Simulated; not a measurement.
## What a change does: single-point calculation on Si

System: Si (Fd-3m, 2 atoms in the cell).
Method of run 1: Kohn-Sham DFT of a periodic cell, HISS, built-in PAW, no spin polarisation.

The structure derives from a Materials Project entry. Text and figures count atoms from 1; the logs count them from 0 in places.

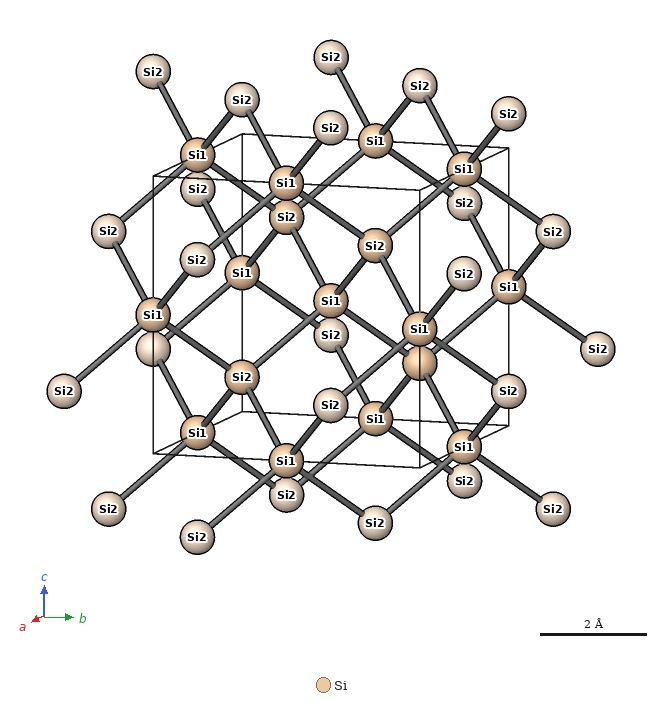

**Figure 1.** The input geometry (ball-and-stick view of the cell 4 times as large as that of the calculation, set on its symmetry axes, seen slightly off an axis; neighbours outside the cell are drawn fainter; atoms are numbered from 1 in the order of the input). Near neighbours in the crystal (not all of them lie inside the picture): Si has 4 Si at 2.31 Å.

**The input, run 1**
```yaml
crystal:
  lattice:
    - [0.0, 2.6662876123, 2.6662876123]
    - [2.6662876123, 0.0, 2.6662876123]
    - [2.6662876123, 2.6662876123, 0.0]
  atoms:
    - { symbol: Si, position: [0.5, 0.5, 0.5] }
    - { symbol: Si, position: [0.75, 0.75, 0.75] }
hamiltonian:
  xc: hiss
  pseudopotentials: { kind: paw }
kpoints:
  mp_grid: { grid: [4, 4, 4] }
scf:
  occupations: { method: fermi_dirac, width: 0.05 }
  exx: { singularity: none }
output:
  forces: true
  stress: true
  eigenvalues: true
```

Launched with:
```bash
dft run input.yaml --threads 2 --pin off --max-ram 5632MiB --backend cpu --events-out ev --progress --plain --runs-dir out
```

Hardware: 2 threads of AMD EPYC (Zen 3), 192 GiB of memory available, shared host.

**Output, shortened to warnings, some set-up lines, iterations and results (run 1)**
```
Warning: output.stress: scf.convergence.dr2_threshold = 1e-7 eV (the SCF's general default) is looser than the 2e-10 eV advised for a printed stress (1e-10 eV for each atom of the cell: 2). What an SCF threshold leaves in a stress goes as its square root, and in the free energy as the threshold itself, and one threshold admits the most on a small cell: of the crystals measured, under no hybrid …
Warning: output.stress: scf.exx.energy_threshold = 1e-6 eV is looser than the 2e-8 eV advised for a stress under a hybrid functional (1e-8 eV for each atom of the cell: 2). Every SCF of the exchange loop can meet its threshold on dr2 while the loop round them stops early: no threshold on dr2 bounds what that leaves in the stress. Set scf.exx.energy_threshold to 2e-8 eV or tighter. The threshold …
Basis set: ecut = 420 eV, 725 PW (Γ), exchange–correlation on 54×54×54 points (8 copies of the dense FFT grid, shifted against one another)
Symmetry: 48 space group operations
k-points: 8 of 64
Initial density: superposition of atomic densities (neutral atoms: chi_scale 0, normalization atom), corrected by the library's trained network
[...]
SCF iter   1: F=—  HF=-1272.536752 eV  |F-HF|=—  |Δ(HF+E_count)|=         —  Δρ=3.55e-3  dr2=8.46e-3  ethr=1.77e-3  ⟨swp⟩=5.9  Hψ=305  notcnv=0
SCF iter   2: F=—  HF=-1272.533955 eV  |F-HF|=—  |Δ(HF+E_count)|=   2.80e-3  Δρ=1.23e-3  dr2=9.97e-4  ethr=1.06e-4  ⟨swp⟩=2.5  Hψ=131  notcnv=0  defer=4
SCF iter   3: F=-1272.533694 eV  HF=-1272.533688 eV  |F-HF|=5.55e-6  |Δ(HF+E_count)|=   2.67e-4  Δρ=1.87e-4  dr2=6.49e-6  ethr=7.34e-8  ⟨swp⟩=3.6  Hψ=266  notcnv=0
SCF 1 stopped early in 3 iterations: F = -1272.533694 eV  dr2 = 6.49e-6
SCF iter   1: F=—  HF=-1274.687667 eV  |F-HF|=—  |Δ(HF+E_count)|=         —  Δρ=4.80e-3  dr2=6.03e-3  ethr=8.11e-7  ⟨swp⟩=7.2  Hψ=356  notcnv=0
[... 6 lines ...]
SCF 2 stopped early in 7 iterations: F = -1274.694608 eV  dr2 = 2.04e-6
SCF iter   1: F=—  HF=-1274.694607 eV  |F-HF|=—  |Δ(HF+E_count)|=         —  Δρ=3.75e-5  dr2=4.31e-7  ethr=6.54e-7  ⟨swp⟩=3.8  Hψ=156  notcnv=0
SCF iter   2: F=—  HF=-1274.694607 eV  |F-HF|=—  |Δ(HF+E_count)|=   4.60e-7  Δρ=1.69e-5  dr2=8.22e-8  ethr=4.64e-9  ⟨swp⟩=4.0  Hψ=140  notcnv=0
SCF iter   3: F=-1274.694607 eV  HF=-1274.694607 eV  |F-HF|=3.03e-10  |Δ(HF+E_count)|=   2.02e-8  Δρ=6.13e-6  dr2=4.76e-9  ethr=7.85e-10  ⟨swp⟩=2.1  Hψ=101  notcnv=0
SCF 3 converged in 3 iterations: F = -1274.694607 eV  dr2 = 4.76e-9
  Residual-converged pass: ⟨swp⟩=3.6  Hψ=135  notcnv=0  max |occ|·‖R‖ = 2.3e-6 eV (tolerance 2.4e-6 eV)  dr2=4.43e-9  dr2_onsite=3.15e-10  max |Δocc| = 2.8e-14
hybrid outer 2: dexx = +4.489e-7 eV, tail = 1.30e-8 eV, Δε = 1.53e-3 eV (about 6.49e-5 eV left of the loop's levels)
hybrid SCF converged: 2 outer / 10 inner (+3 warm-up), last move |dexx| = 4.49e-7 eV, tail = 1.30e-8 eV
Stability not checked: this state was not tested for a lower state beside it, because the functional holds exact exchange (a hybrid, or Hartree-Fock), whose exchange loop this test does not read (fock_operator; see scf.lower_state_search)
Free energy (F): -1274.694607 eV
Frozen-core exchange: fock
Harris-Foulkes:  -1274.694607 eV  (|F-HF|=3.03e-10)
Internal energy: -1274.694607 eV  (E = F + TS)
E sigma→0 (E₀):  -1274.694607 eV
Entropy (-TS):   -0.000000 eV (-0.000 meV/atom)
Fermi energy:    7.018953 eV
--- Per-component energies (eV) ---
  E_band       = 2.181704
  E_kinetic    = 83.797737
  E_local      = -51.286168  (includes V_loc(G=0)·N_el)
  E_nonlocal   = 51.192823
  E_hartree    = 14.836032
  E_xc         = -83.172477
  E_vxc        = -70.793191  (∫ρ·V_xc dr)
  E_exx        = -16.931475  (= α·E_x^exact, valence–valence)
  E_paw        = -1040.370745  (= ΣΔE_a)
  E_vpaw       = -6.538677  (= ΣTr[D̂ρ^β])
  E_aug_tail   = 0.000011  (compensation charges beyond the density's cutoff)
  E_ewald      = -232.737029
  E_core_change = -0.023308  (= ΣΔE_core)
  E_smearing   = -0.000000  (= −TS)
  E_closure    = -0.000007  (closes the sum)
  Σ components = -1274.694607   (vs F -1274.694607, Δ=2.27e-13)
--- Forces (eV/Å), atoms counted from 1 ---
  atom   1  Si     0.00000000    -0.00000000    -0.00000000
  atom   2  Si     0.00000000    -0.00000000    -0.00000000
  max |Σ_I F_I| component: 1.48e-16 eV/Å
--- Stress (GPa, compression-positive) ---
        6.543837      -0.000000      -0.000000
        0.000000       6.543837       0.000000
       -0.000000       0.000000       6.543837
  P = ⅓ Tr σ = 6.5438 GPa (65.438 kbar)
```

The input of run 2 differs as follows (lines with − go, lines with + come):
```diff
-    - [0.0, 2.6662876123, 2.6662876123]
-    - [2.6662876123, 0.0, 2.6662876123]
-    - [2.6662876123, 2.6662876123, 0.0]
+    - [0.0, 2.7398772164, 2.7398772164]
+    - [2.7398772164, 0.0, 2.7398772164]
+    - [2.7398772164, 2.7398772164, 0.0]
```

Predict how the results change.

With the same functional and potentials, run 2 lies 16.9 meV per atom lower. The gap on the mesh goes from 1.49 to 1.64 eV. The pressure goes from 6.54 to −2.58 GPa. The volume per atom goes from 18.95 to 20.57 Å³. The cell is scaled evenly with the atoms at fixed fractional positions, so −ΔP/Δ ln V estimates the bulk modulus midway between the two volumes: about 110 GPa. The SCF takes 12 iterations against 13. The plane waves at Γ go from 725 to 821.

**Output, shortened to warnings, some set-up lines, iterations and results (run 2)**
```
Warning: output.stress: scf.convergence.dr2_threshold = 1e-7 eV (the SCF's general default) is looser than the 2e-10 eV advised for a printed stress (1e-10 eV for each atom of the cell: 2). What an SCF threshold leaves in a stress goes as its square root, and in the free energy as the threshold itself, and one threshold admits the most on a small cell: of the crystals measured, under no hybrid …
Warning: output.stress: scf.exx.energy_threshold = 1e-6 eV is looser than the 2e-8 eV advised for a stress under a hybrid functional (1e-8 eV for each atom of the cell: 2). Every SCF of the exchange loop can meet its threshold on dr2 while the loop round them stops early: no threshold on dr2 bounds what that leaves in the stress. Set scf.exx.energy_threshold to 2e-8 eV or tighter. The threshold …
Basis set: ecut = 420 eV, 821 PW (Γ), exchange–correlation on 54×54×54 points (8 copies of the dense FFT grid, shifted against one another)
Symmetry: 48 space group operations
k-points: 8 of 64
Initial density: superposition of atomic densities (neutral atoms: chi_scale 0, normalization atom), corrected by the library's trained network
[...]
SCF iter   1: F=—  HF=-1272.624592 eV  |F-HF|=—  |Δ(HF+E_count)|=         —  Δρ=2.21e-3  dr2=3.73e-3  ethr=1.77e-3  ⟨swp⟩=5.9  Hψ=305  notcnv=0
SCF iter   2: F=—  HF=-1272.623334 eV  |F-HF|=—  |Δ(HF+E_count)|=   1.26e-3  Δρ=7.59e-4  dr2=4.22e-4  ethr=4.66e-5  ⟨swp⟩=2.9  Hψ=130  notcnv=0  defer=4
SCF iter   3: F=-1272.623229 eV  HF=-1272.623225 eV  |F-HF|=3.25e-6  |Δ(HF+E_count)|=   1.09e-4  Δρ=1.26e-4  dr2=2.91e-6  ethr=3.13e-8  ⟨swp⟩=3.6  Hψ=264  notcnv=0
SCF 1 stopped early in 3 iterations: F = -1272.623229 eV  dr2 = 2.91e-6
SCF iter   1: F=—  HF=-1274.721437 eV  |F-HF|=—  |Δ(HF+E_count)|=         —  Δρ=4.84e-3  dr2=7.25e-3  ethr=3.63e-7  ⟨swp⟩=7.4  Hψ=380  notcnv=0
[... 5 lines ...]
SCF 2 stopped early in 6 iterations: F = -1274.728372 eV  dr2 = 1.70e-6
SCF iter   1: F=—  HF=-1274.728383 eV  |F-HF|=—  |Δ(HF+E_count)|=         —  Δρ=3.60e-5  dr2=4.55e-7  ethr=6.26e-7  ⟨swp⟩=3.5  Hψ=157  notcnv=0
SCF iter   2: F=—  HF=-1274.728384 eV  |F-HF|=—  |Δ(HF+E_count)|=   4.51e-7  Δρ=1.63e-5  dr2=8.72e-8  ethr=4.81e-9  ⟨swp⟩=4.0  Hψ=140  notcnv=0
SCF iter   3: F=-1274.728384 eV  HF=-1274.728384 eV  |F-HF|=2.40e-10  |Δ(HF+E_count)|=   2.22e-8  Δρ=6.19e-6  dr2=5.56e-9  ethr=8.34e-10  ⟨swp⟩=2.1  Hψ=99  notcnv=0
SCF 3 converged in 3 iterations: F = -1274.728384 eV  dr2 = 5.56e-9
  Residual-converged pass: ⟨swp⟩=3.5  Hψ=132  notcnv=0  max |occ|·‖R‖ = 2.4e-6 eV (tolerance 2.4e-6 eV)  dr2=5.33e-9  dr2_onsite=4.46e-10  max |Δocc| = 4.5e-15
hybrid outer 2: dexx = +5.128e-7 eV, tail = 1.48e-8 eV, Δε = 1.63e-3 eV (about 7.27e-5 eV left of the loop's levels)
hybrid SCF converged: 2 outer / 9 inner (+3 warm-up), last move |dexx| = 5.13e-7 eV, tail = 1.48e-8 eV
Stability not checked: this state was not tested for a lower state beside it, because the functional holds exact exchange (a hybrid, or Hartree-Fock), whose exchange loop this test does not read (fock_operator; see scf.lower_state_search)
Free energy (F): -1274.728384 eV
Frozen-core exchange: fock
Harris-Foulkes:  -1274.728384 eV  (|F-HF|=2.40e-10)
Internal energy: -1274.728384 eV  (E = F + TS)
E sigma→0 (E₀):  -1274.728384 eV
Entropy (-TS):   -0.000000 eV (-0.000 meV/atom)
Fermi energy:    6.227039 eV
--- Per-component energies (eV) ---
  E_band       = -2.529923
  E_kinetic    = 80.893909
  E_local      = -55.915523  (includes V_loc(G=0)·N_el)
  E_nonlocal   = 49.870701
  E_hartree    = 15.742730
  E_xc         = -82.242321
  E_vxc        = -69.535936  (∫ρ·V_xc dr)
  E_exx        = -16.538102  (= α·E_x^exact, valence–valence)
  E_paw        = -1040.030465  (= ΣΔE_a)
  E_vpaw       = -6.252456  (= ΣTr[D̂ρ^β])
  E_aug_tail   = 0.000013  (compensation charges beyond the density's cutoff)
  E_ewald      = -226.486009
  E_core_change = -0.023308  (= ΣΔE_core)
  E_smearing   = -0.000000  (= −TS)
  E_closure    = -0.000006  (closes the sum)
  Σ components = -1274.728384   (vs F -1274.728384, Δ=0.00e0)
--- Forces (eV/Å), atoms counted from 1 ---
  atom   1  Si     0.00000000    -0.00000000     0.00000000
  atom   2  Si     0.00000000     0.00000000     0.00000000
  max |Σ_I F_I| component: 7.40e-17 eV/Å
--- Stress (GPa, compression-positive) ---
       -2.576644       0.000000       0.000000
       -0.000000      -2.576644       0.000000
        0.000000       0.000000      -2.576644
  P = ⅓ Tr σ = -2.5766 GPa (-25.766 kbar)
```

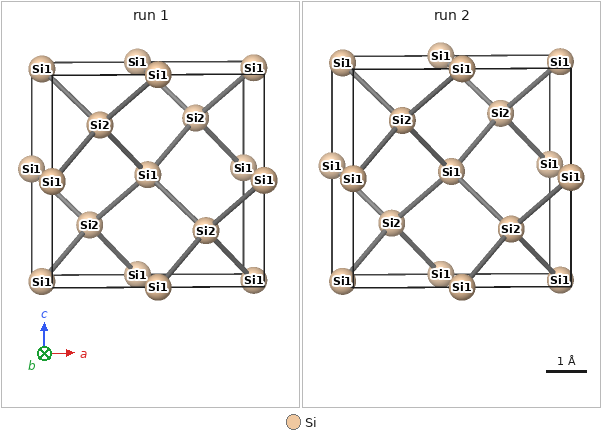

**Figure 2.** The two input geometries at one scale (ball-and-stick view of the cell 4 times as large as that of the calculation, set on its symmetry axes, seen at an oblique angle). No atom moves by more than 0.005 Å relative to the cell. The drawn cell changes as follows: a = b = c 5.333 → 5.480 Å (+2.8 %); the volume changes by +8.5 %. Among the contacts that change: Si1–Si2 2.309 → 2.373 Å.

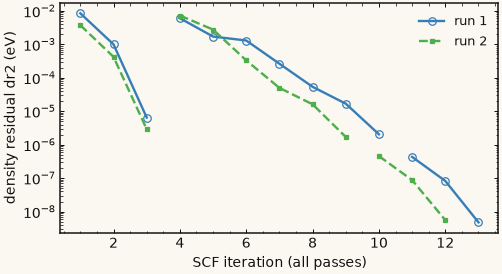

**Figure 3.** Convergence of the two runs: density residual dr2 against the SCF iteration. A break in a curve parts two SCF passes. Run 1 takes 13 iterations in all, and run 2 takes 12.

**The two runs side by side**

```tsv
quantity	run 1	run 2
outcome	converged	converged
free energy per atom (eV)	−637.3473	−637.3642
gap on the mesh (eV)	1.49	1.64
pressure (GPa)	6.54	−2.58
volume per atom (Å³)	18.95	20.57
largest force (eV/Å)	0.000	0.000
SCF iterations	13	12
irreducible k-points	8	8
plane waves at Γ	725	821
wall time (shared host)	5.2 s	6.9 s
```

For both runs: Warnings: the exchange loop's threshold is looser than advised for the stress; the SCF threshold is looser than advised for the printed stress. For run 1: The cell is under a pressure of 6.5 GPa at this level, so it is not at its equilibrium volume.
